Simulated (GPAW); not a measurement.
# AgI: electron bands

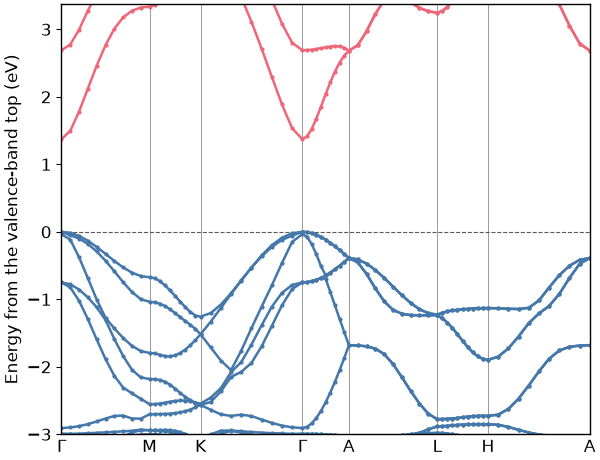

AgI, hexagonal, space group P6₃mc (No. 186), with a = 4.590 Å and c = 7.520 Å. These bands were calculated in GPAW with the PBE functional (a plane-wave cutoff of 420 eV and 6 × 6 × 4 k-points). Dots are the computed points. Zero is the top of the valence band.

Both band edges lie at Γ on this path. The gap is 1.37 eV and direct on this path, to within 0.01 eV. Gaps from PBE tend to fall short of measured ones, often by a third or more. No spin–orbit coupling is included, which for I changes the bands noticeably.

The run (GPAW, SCF and bands, PBE, AgI, 4 atoms, k-mesh 6×6×4, cutoff 420 eV, dense mesh 12×12×6) took 83 s on 4 MPI ranks of AMD EPYC 9B45 (Zen 5), shared host.
